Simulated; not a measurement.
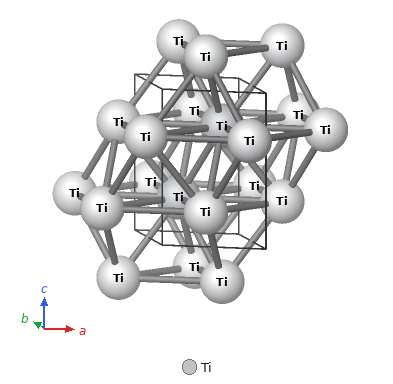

The figure gives a ball-and-stick picture of the atoms, viewed slightly off an axis. The simulation cell is drawn as a box. Atoms of adjacent cells appear where they bond to atoms in the box, in fainter colours.

The calculation's input:
```yaml
crystal:
  lattice:
    - [3.0679977748, 0.0, 0.0]
    - [-1.5339988874, 2.6569640117, 0.0]
    - [0.0, 0.0, 4.49856]
  atoms:
    - { symbol: Ti, position: [0.3333333333, 0.6666666667, 0.25] }
    - { symbol: Ti, position: [0.6666666667, 0.3333333333, 0.75] }
basis:
  ecutwfc: 420
kpoints:
  mp_grid: { grid: [18, 18, 10] }
hamiltonian:
  xc: pbe
scf:
  occupations: { method: gaussian, width: 0.15 }
output:
  forces: true
  stress: true
  eigenvalues: true
```
Run as:
```sh
dft run input.yaml --threads 1 --pin off --max-ram 2560MiB --backend cpu --events-out ev --progress --plain --runs-dir out
```

The numbers come from DFT PBE, scalar-relativistic, plane waves, PAW, using wavefunction cutoff 420 eV, 18×18×10 k-points, Gaussian smearing of 0.15 eV, no spin polarisation.

**Classify it as metallic or gapped, with the value.**

A metal: bands cross the Fermi level.

**What is the computed pressure?**

The computed pressure is -5.1 GPa (stretched: it would shrink). The stress isn't hydrostatic: its largest component is 7.5 GPa.

The structure was taken from a structure as deposited in the Crystallography Open Database. The cell was then strained or its atoms displaced on purpose. The program was used for an electronic-structure calculation on it.

At this level of theory the run's own cell isn't at rest (stretched, at -5 GPa), so its distances can differ from those at equilibrium, the more so the softer the solid.

Timing: the PBE single point behind this (2 atoms in its input) took 5.4 s of wall time on one thread of Intel Xeon Platinum 8488C (Sapphire Rapids), with a peak memory of 0.43 GiB. The host was shared with other jobs. The program was a development build.
